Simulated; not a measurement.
Geometry relaxation, with input and output: C$_{6}$Ga (charge +1)

C$_{6}$Ga, charge +1, computed with RKS r2SCAN-D4/def2-SVP.

The geometry: GFN1-xTB start. Figures and captions count atoms from 1; the log counts them from 0 in places.

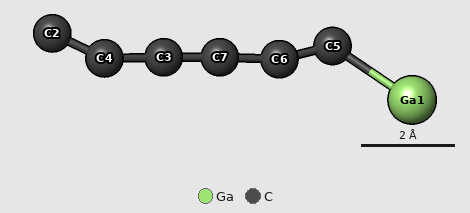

The starting structure (ball-and-stick view, seen at an oblique angle; atoms are numbered from 1 in the order of the input). Sticks mark near contacts.

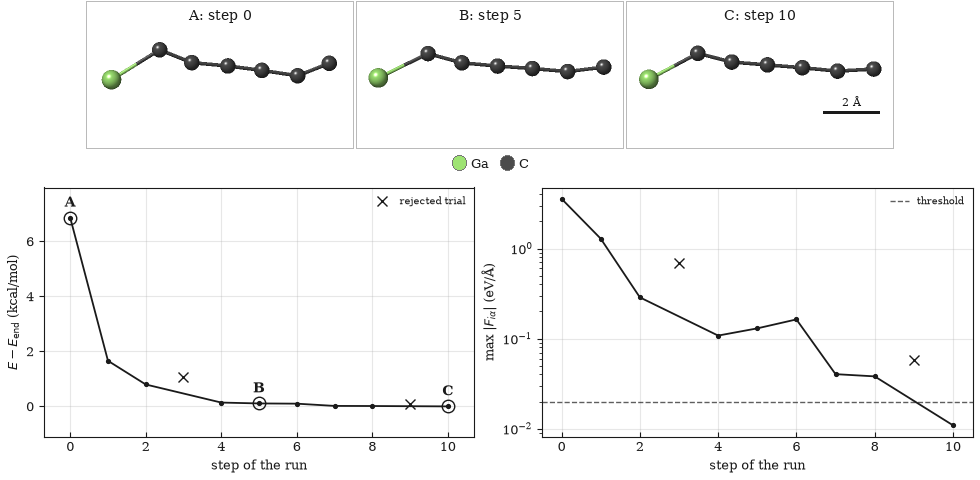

Frames of the relaxation (ball-and-stick view, seen on its broad side) above the curves, on which the letters mark them (the first geometry is step 0 here and step 1 in the log).

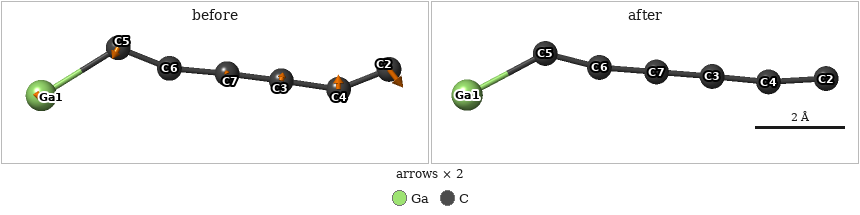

Before (left) and after (right) the relaxation, at one scale (ball-and-stick view, seen on its broad side). The orange arrows give the displacements, magnified 2 times. The atom that moves furthest after the best rigid fit is C2 (0.26 Å). By element the largest moves are C 0.26 Å, Ga 0.10 Å. Among the contacts that change: C2–C4 1.244 → 1.322 Å, Ga1–C5 2.074 → 2.027 Å, C3–C4 1.324 → 1.295 Å, C3–C7 1.252 → 1.280 Å. Among the angles that change: C2–C4–C3 150.1° → 171.2°, Ga1–C5–C6 126.7° → 137.9°, C5–C6–C7 163.5° → 170.1°. The energy falls by 6.86 kcal/mol in 10 geometry steps. Largest force component: 3.6 eV/Å at the start, 0.011 eV/Å at the end. The line search rejected the trial steps at points 3, 9 (counted from 0) and went back. (Atoms are counted from 1 in the order of the input.)

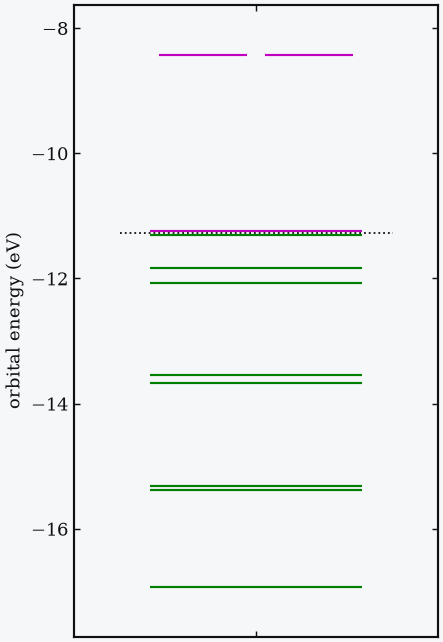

Orbital energies near the frontier; the dotted line parts filled from empty levels, and levels within 0.02 eV of each other stand side by side. Highest filled −11.31 eV, lowest empty −11.25 eV, 0.06 eV apart.

The input and output of the run follow.

The input:
```yaml
crystal:
  periodic: [false, false, false]
  atoms:
    - {symbol: Ga, position_ang: [-3.088550, -1.952520, -2.074810]}
    - {symbol: C, position_ang: [2.936870, 1.771730, 1.617180]}
    - {symbol: C, position_ang: [1.109330, 0.603440, 0.411450]}
    - {symbol: C, position_ang: [2.236430, 1.205630, 0.759090]}
    - {symbol: C, position_ang: [-2.196750, -1.088770, -0.414060]}
    - {symbol: C, position_ang: [-1.049410, -0.572410, -0.358640]}
    - {symbol: C, position_ang: [0.052080, 0.032900, 0.059780]}
basis:
  gaussian: {orbitals: def2-SVP}
total_charge: 1
hamiltonian: {xc: r2scan, dispersion: d4}
scf: {lower_state_search: "off"}
output: {orbitals: {seedname: orbitals}}
relax: {f_tol: 0.02, max_steps: 100}
```

Launched with:
```bash
dft run in.yaml --threads 4 --pin off --events-out ev --progress --plain --max-ram 4787MiB
```

Log:
```
Functional definition: r2SCAN
  name "r2SCAN"
  cite "Furness, Kaplan, Ning, Perdew & Sun, J. Phys. Chem. Lett. 11, 8208 (2020) doi:10.1021/acs.jpclett.0c02405"
  cite "Furness, Kaplan, Ning, Perdew & Sun, J. Phys. Chem. Lett. 11, 9248 (2020) doi:10.1021/acs.jpclett.0c03077"
  parent r2scan
  parameter k0 = 0.174
  parameter k1 = 0.065
  parameter a1 = 4.9479
  exchange = r2scan_x(k0 = k0, k1 = k1, a1 = a1)
  correlation = r2scan_c
these checks for a lower state are left out or cut short: stability, starts, cluster_reference, orbital_swaps, neighbouring_geometries, increment
1303 factors; their error is unknown
mean field evaluation 1: about -58532.4161 eV, gradient 8.3e1 eV
mean field evaluation 2: about -57665.4973 eV, gradient 4.0e2 eV
mean field evaluation 4: about -58539.3758 eV, gradient 8.5e1 eV
mean field evaluation 8: about -58565.5825 eV, gradient 1.7e1 eV
mean field evaluation 16: about -58566.9329 eV, gradient 1.0e-1 eV
mean field evaluation 32: about -58566.8751 eV, gradient 8.7e-5 eV
mean field -58566.87509146 eV, -2152.2929615572 hartree, gradient 3.8e-6 eV, S^2 0.000000; 0 other end points of the search recorded, 0 dependent functions left out
the calculation of the forces begins
reference -58566.87510302 eV, -2152.2929619823 hartree; 33, 33 occupied and 83, 83 virtual orbitals, 1303 factors
relax step   1: F+E_penalty+E_count = -58566.92208542 eV  Δ(F+E_penalty+E_count) = +0.000e0 eV  max|allowed force component| = 3.560e0 eV/Å  Δτ_max = 0.0000 Å  (33 SCF iters, accepted)
these checks for a lower state are left out or cut short: stability, starts, cluster_reference, orbital_swaps, neighbouring_geometries, increment
1303 factors; their error is unknown
mean field -58567.10108295 eV, -2152.3012665915 hartree, gradient 1.8e-6 eV, S^2 0.000000; 0 other end points of the search recorded, 0 dependent functions left out
the calculation of the forces begins
reference -58567.10109453 eV, -2152.3012670171 hartree; 33, 33 occupied and 83, 83 virtual orbitals, 1303 factors
relax step   2: F+E_penalty+E_count = -58567.14777231 eV  Δ(F+E_penalty+E_count) = -2.257e-1 eV  max|allowed force component| = 1.285e0 eV/Å  Δτ_max = 0.0560 Å  (37 SCF iters, accepted)
these checks for a lower state are left out or cut short: stability, starts, cluster_reference, orbital_swaps, neighbouring_geometries, increment
1303 factors; their error is unknown
mean field -58567.13852108 eV, -2152.3026424176 hartree, gradient 2.7e-6 eV, S^2 0.000000; 0 other end points of the search recorded, 0 dependent functions left out
the calculation of the forces begins
reference -58567.13853267 eV, -2152.3026428431 hartree; 33, 33 occupied and 83, 83 virtual orbitals, 1303 factors
relax step   3: F+E_penalty+E_count = -58567.18511311 eV  Δ(F+E_penalty+E_count) = -3.734e-2 eV  max|allowed force component| = 2.868e-1 eV/Å  Δτ_max = 0.0363 Å  (34 SCF iters, accepted)
these checks for a lower state are left out or cut short: stability, starts, cluster_reference, orbital_swaps, neighbouring_geometries, increment
1303 factors; their error is unknown
mean field evaluation 64: about -58567.1280 eV, gradient 9.7e-7 eV
mean field -58567.12799469 eV, -2152.3022555799 hartree, gradient 1.3e-6 eV, S^2 0.000000; 0 other end points of the search recorded, 0 dependent functions left out
the calculation of the forces begins
reference -58567.12800643 eV, -2152.3022560111 hartree; 33, 33 occupied and 83, 83 virtual orbitals, 1303 factors
relax step   4: F+E_penalty+E_count = -58567.17401256 eV  Δ(F+E_penalty+E_count) = +1.110e-2 eV  max|allowed force component| = 6.827e-1 eV/Å  Δτ_max = 0.2000 Å  (49 SCF iters, rejected (line search))
these checks for a lower state are left out or cut short: stability, starts, cluster_reference, orbital_swaps, neighbouring_geometries, increment
1303 factors; their error is unknown
mean field -58567.16750348 eV, -2152.3037075009 hartree, gradient 2.1e-6 eV, S^2 0.000000; 0 other end points of the search recorded, 0 dependent functions left out
the calculation of the forces begins
reference -58567.16751520 eV, -2152.3037079318 hartree; 33, 33 occupied and 83, 83 virtual orbitals, 1303 factors
relax step   5: F+E_penalty+E_count = -58567.21364561 eV  Δ(F+E_penalty+E_count) = -2.853e-2 eV  max|allowed force component| = 1.080e-1 eV/Å  Δτ_max = 0.1000 Å  (35 SCF iters, accepted)
these checks for a lower state are left out or cut short: stability, starts, cluster_reference, orbital_swaps, neighbouring_geometries, increment
1303 factors; their error is unknown
mean field -58567.16885739 eV, -2152.3037572563 hartree, gradient 3.0e-6 eV, S^2 0.000000; 0 other end points of the search recorded, 0 dependent functions left out
the calculation of the forces begins
reference -58567.16886908 eV, -2152.3037576858 hartree; 33, 33 occupied and 83, 83 virtual orbitals, 1303 factors
relax step   6: F+E_penalty+E_count = -58567.21502494 eV  Δ(F+E_penalty+E_count) = -1.379e-3 eV  max|allowed force component| = 1.299e-1 eV/Å  Δτ_max = 0.1000 Å  (36 SCF iters, accepted)
these checks for a lower state are left out or cut short: stability, starts, cluster_reference, orbital_swaps, neighbouring_geometries, increment
1303 factors; their error is unknown
mean field -58567.16901656 eV, -2152.3037631057 hartree, gradient 3.0e-6 eV, S^2 0.000000; 0 other end points of the search recorded, 0 dependent functions left out
the calculation of the forces begins
reference -58567.16902816 eV, -2152.3037635318 hartree; 33, 33 occupied and 83, 83 virtual orbitals, 1303 factors
relax step   7: F+E_penalty+E_count = -58567.21537850 eV  Δ(F+E_penalty+E_count) = -3.536e-4 eV  max|allowed force component| = 1.632e-1 eV/Å  Δτ_max = 0.1499 Å  (41 SCF iters, accepted)
these checks for a lower state are left out or cut short: stability, starts, cluster_reference, orbital_swaps, neighbouring_geometries, increment
1303 factors; their error is unknown
mean field evaluation 96: about -58567.1724 eV, gradient 1.7e-1 eV
mean field -58567.17266595 eV, -2152.3038972183 hartree, gradient 2.3e-6 eV, S^2 0.000000; 0 other end points of the search recorded, 0 dependent functions left out
the calculation of the forces begins
reference -58567.17267759 eV, -2152.3038976459 hartree; 33, 33 occupied and 83, 83 virtual orbitals, 1303 factors
relax step   8: F+E_penalty+E_count = -58567.21892930 eV  Δ(F+E_penalty+E_count) = -3.551e-3 eV  max|allowed force component| = 4.031e-2 eV/Å  Δτ_max = 0.0611 Å  (32 SCF iters, accepted)
these checks for a lower state are left out or cut short: stability, starts, cluster_reference, orbital_swaps, neighbouring_geometries, increment
1303 factors; their error is unknown
mean field -58567.17288464 eV, -2152.3039052551 hartree, gradient 2.3e-6 eV, S^2 0.000000; 0 other end points of the search recorded, 0 dependent functions left out
the calculation of the forces begins
reference -58567.17289629 eV, -2152.3039056832 hartree; 33, 33 occupied and 83, 83 virtual orbitals, 1303 factors
relax step   9: F+E_penalty+E_count = -58567.21909086 eV  Δ(F+E_penalty+E_count) = -1.616e-4 eV  max|allowed force component| = 3.808e-2 eV/Å  Δτ_max = 0.0315 Å  (35 SCF iters, accepted)
these checks for a lower state are left out or cut short: stability, starts, cluster_reference, orbital_swaps, neighbouring_geometries, increment
1303 factors; their error is unknown
mean field -58567.16996564 eV, -2152.3037979835 hartree, gradient 2.3e-6 eV, S^2 0.000000; 0 other end points of the search recorded, 0 dependent functions left out
the calculation of the forces begins
reference -58567.16997729 eV, -2152.3037984116 hartree; 33, 33 occupied and 83, 83 virtual orbitals, 1303 factors
relax step  10: F+E_penalty+E_count = -58567.21617134 eV  Δ(F+E_penalty+E_count) = +2.920e-3 eV  max|allowed force component| = 5.767e-2 eV/Å  Δτ_max = 0.1085 Å  (41 SCF iters, rejected (line search))
these checks for a lower state are left out or cut short: stability, starts, cluster_reference, orbital_swaps, neighbouring_geometries, increment
1303 factors; their error is unknown
mean field evaluation 128: about -58567.1735 eV, gradient 3.3e-3 eV
mean field -58567.17346991 eV, -2152.3039267633 hartree, gradient 1.8e-6 eV, S^2 0.000000; 0 other end points of the search recorded, 0 dependent functions left out
the calculation of the forces begins
reference -58567.17348157 eV, -2152.3039271915 hartree; 33, 33 occupied and 83, 83 virtual orbitals, 1303 factors
relax step  11: F+E_penalty+E_count = -58567.21967777 eV  Δ(F+E_penalty+E_count) = -5.869e-4 eV  max|allowed force component| = 1.092e-2 eV/Å  Δτ_max = 0.0206 Å  (36 SCF iters, accepted)
Total energy: -58567.21968942 eV, -2152.3056252989 hartree
Atom 0 at    -3.165476    -2.006161    -2.101088 Å, force    -0.001757    -0.000888    -0.000557 eV/Å
Atom 1 at     3.164920     1.830033     1.500296 Å, force    -0.003549    -0.003225    -0.000891 eV/Å
Atom 2 at     1.078201     0.619956     0.504640 Å, force     0.010916     0.006923     0.004537 eV/Å
Atom 3 at     2.157059     1.211640     0.908389 Å, force    -0.003448    -0.000579    -0.001809 eV/Å
Atom 4 at    -2.192894    -1.123752    -0.556513 Å, force     0.003520     0.003259     0.001234 eV/Å
Atom 5 at    -1.061505    -0.565351    -0.342284 Å, force    -0.000124    -0.003683    -0.001081 eV/Å
Atom 6 at     0.019694     0.033636     0.086550 Å, force    -0.005558    -0.001808    -0.001432 eV/Å
Dipole moment:    -0.430432    -0.297903    -0.369271 e Å
Checks for a lower state left out: stability, starts, cluster_reference, orbital_swaps, neighbouring_geometries, increment
```

Trajectory as extended XYZ (Å, eV, eV/Å), 11 frames, from step=1 to step=11:
```
7
Properties=species:S:1:pos:R:3:forces:R:3 step=1 energy=-58566.92208
Ga   -3.0886   -1.9525   -2.0748    0.0895   0.1676   0.4547
C     2.9369    1.7717    1.6172    2.8448   2.2358   3.2784
C     1.1093    0.6034    0.4114    2.0331   1.0588   0.5355
C     2.2364    1.2056    0.7591   -3.5599  -2.5773  -3.3526
C    -2.1968   -1.0888   -0.4141   -1.5462  -0.9369  -0.9061
C    -1.0494   -0.5724   -0.3586    1.6785   0.9511   0.7398
C     0.0521    0.0329    0.0598   -1.5399  -0.8990  -0.7496
7
Properties=species:S:1:pos:R:3:forces:R:3 step=2 energy=-58567.14777
Ga   -3.1329   -1.9695   -2.0563    0.0322   0.0769   0.2218
C     2.9747    1.7947    1.6516    0.7709   0.5485   0.7091
C     1.1199    0.6105    0.4144    0.9242   0.4697   0.1983
C     2.2366    1.2076    0.7631   -1.2854  -0.7832  -0.7205
C    -2.2033   -1.1043   -0.4563   -0.1965  -0.2274  -0.4883
C    -1.0448   -0.5713   -0.3697    0.4353   0.3502   0.5510
C     0.0499    0.0321    0.0532   -0.6806  -0.4348  -0.4713
7
Properties=species:S:1:pos:R:3:forces:R:3 step=3 energy=-58567.18511
Ga   -3.1562   -1.9819   -2.0391   -0.0253   0.0027   0.0412
C     2.9983    1.7963    1.6607    0.0834   0.0092  -0.1228
C     1.1210    0.6178    0.4207    0.0232  -0.0090  -0.0946
C     2.2258    1.2094    0.7699   -0.1180   0.0078   0.2679
C    -2.1947   -1.1105   -0.4910    0.1267  -0.0025  -0.1903
C    -1.0398   -0.5655   -0.3722   -0.1435   0.0165   0.2868
C     0.0455    0.0344    0.0509    0.0534  -0.0247  -0.1882
7
Properties=species:S:1:pos:R:3:forces:R:3 step=4 energy=-58567.17401 accepted=F
Ga   -3.2730   -2.0301   -2.0215   -0.0694  -0.0936  -0.2205
C     3.1281    1.8335    1.5858    0.4429   0.2717   0.2927
C     1.1177    0.6256    0.4394    0.3655   0.2074   0.2687
C     2.1525    1.2206    0.9556   -0.6827  -0.4268  -0.5546
C    -2.1562   -1.1313   -0.6082    0.2781   0.2881   0.5658
C    -1.0426   -0.5567   -0.3445   -0.0613  -0.2033  -0.6332
C     0.0735    0.0383   -0.0067   -0.2731  -0.0435   0.2811
7
Properties=species:S:1:pos:R:3:forces:R:3 step=5 energy=-58567.21365
Ga   -3.2496   -2.0172   -2.0344    0.0432   0.0327   0.0516
C     3.0737    1.8312    1.6291   -0.0108  -0.0381  -0.0737
C     1.1183    0.6210    0.4482   -0.0697  -0.0464  -0.0201
C     2.1962    1.2121    0.8605    0.0475   0.0760   0.1075
C    -2.1670   -1.1210   -0.5521   -0.0661  -0.0422  -0.0962
C    -1.0286   -0.5628   -0.3875    0.0709   0.0397   0.1080
C     0.0570    0.0367    0.0362   -0.0151  -0.0216  -0.0771
7
Properties=species:S:1:pos:R:3:forces:R:3 step=6 energy=-58567.21502
Ga   -3.2047   -2.0245   -2.0612    0.0050   0.0096  -0.0020
C     3.1455    1.7971    1.5684   -0.0411   0.0460  -0.0391
C     1.0898    0.6321    0.4769   -0.0060   0.0740  -0.0444
C     2.1543    1.2465    0.8885    0.0480  -0.1299   0.0529
C    -2.1839   -1.1128   -0.5613   -0.0178  -0.0592   0.0098
C    -1.0425   -0.5713   -0.3630    0.0074   0.0539  -0.0407
C     0.0415    0.0329    0.0517    0.0045   0.0055   0.0636
7
Properties=species:S:1:pos:R:3:forces:R:3 step=7 energy=-58567.21538
Ga   -3.0876   -1.9808   -2.1438   -0.0536  -0.0571  -0.0842
C     3.1771    1.8450    1.4355   -0.0765  -0.0772  -0.0377
C     1.0645    0.6096    0.5279   -0.1632  -0.1202  -0.0263
C     2.1602    1.1913    0.8952    0.0940   0.1245   0.0550
C    -2.2199   -1.1159   -0.5529    0.1525   0.0990   0.1351
C    -1.0865   -0.5732   -0.2987   -0.1063  -0.0187  -0.0372
C    -0.0078    0.0240    0.1368    0.1531   0.0496  -0.0046
7
Properties=species:S:1:pos:R:3:forces:R:3 step=8 energy=-58567.21893
Ga   -3.1397   -1.9993   -2.1177   -0.0115  -0.0061  -0.0074
C     3.1763    1.8265    1.4723    0.0165   0.0273   0.0125
C     1.0694    0.6167    0.5198    0.0305   0.0403  -0.0246
C     2.1494    1.2171    0.9053    0.0147  -0.0362   0.0221
C    -2.2008   -1.1177   -0.5561   -0.0224  -0.0206   0.0035
C    -1.0676   -0.5692   -0.3284   -0.0017   0.0013  -0.0109
C     0.0131    0.0259    0.1047   -0.0261  -0.0059   0.0048
7
Properties=species:S:1:pos:R:3:forces:R:3 step=9 energy=-58567.21909
Ga   -3.1627   -2.0025   -2.1066   -0.0005  -0.0043  -0.0003
C     3.1599    1.8470    1.4898    0.0087  -0.0222   0.0082
C     1.0809    0.6126    0.5079   -0.0004  -0.0205   0.0282
C     2.1626    1.1988    0.9121   -0.0286   0.0381  -0.0256
C    -2.1962   -1.1192   -0.5586    0.0053   0.0142   0.0038
C    -1.0631   -0.5664   -0.3384    0.0062  -0.0009   0.0091
C     0.0186    0.0298    0.0938    0.0094  -0.0044  -0.0233
7
Properties=species:S:1:pos:R:3:forces:R:3 step=10 energy=-58567.21617 accepted=F
Ga   -3.1649   -2.0337   -2.0821   -0.0139   0.0067  -0.0171
C     3.1908    1.7514    1.5309   -0.0133   0.0325  -0.0041
C     1.0615    0.6639    0.4894    0.0188   0.0068   0.0031
C     2.1484    1.2342    0.9035   -0.0028  -0.0390  -0.0044
C    -2.1658   -1.1684   -0.5473   -0.0002   0.0332   0.0059
C    -1.0709   -0.5332   -0.3597    0.0312  -0.0577   0.0181
C     0.0009    0.0859    0.0652   -0.0197   0.0175  -0.0015
7
Properties=species:S:1:pos:R:3:forces:R:3 step=11 energy=-58567.21968
Ga   -3.1655   -2.0062   -2.1011   -0.0018  -0.0009  -0.0006
C     3.1649    1.8300    1.5003   -0.0035  -0.0032  -0.0009
C     1.0782    0.6200    0.5046    0.0109   0.0069   0.0045
C     2.1571    1.2116    0.9084   -0.0034  -0.0006  -0.0018
C    -2.1929   -1.1238   -0.5565    0.0035   0.0033   0.0012
C    -1.0615   -0.5654   -0.3423   -0.0001  -0.0037  -0.0011
C     0.0197    0.0336    0.0866   -0.0056  -0.0018  -0.0014
```

Key numbers:

- outcome: converged
- total energy: −58567.2197 eV
- mean-field energy: −58567.1735 eV
- dispersion energy: −0.0462 eV
- HOMO: −11.31 eV
- LUMO: −11.25 eV
- largest force (length of the vector) at the end: 0.014 eV/Å
- hardware: 4 threads of Arm Neoverse N1, 23 GiB of memory available, shared host
- wall time: 30 s (CPU time 1.8 min)
- peak memory: 0.16 GiB
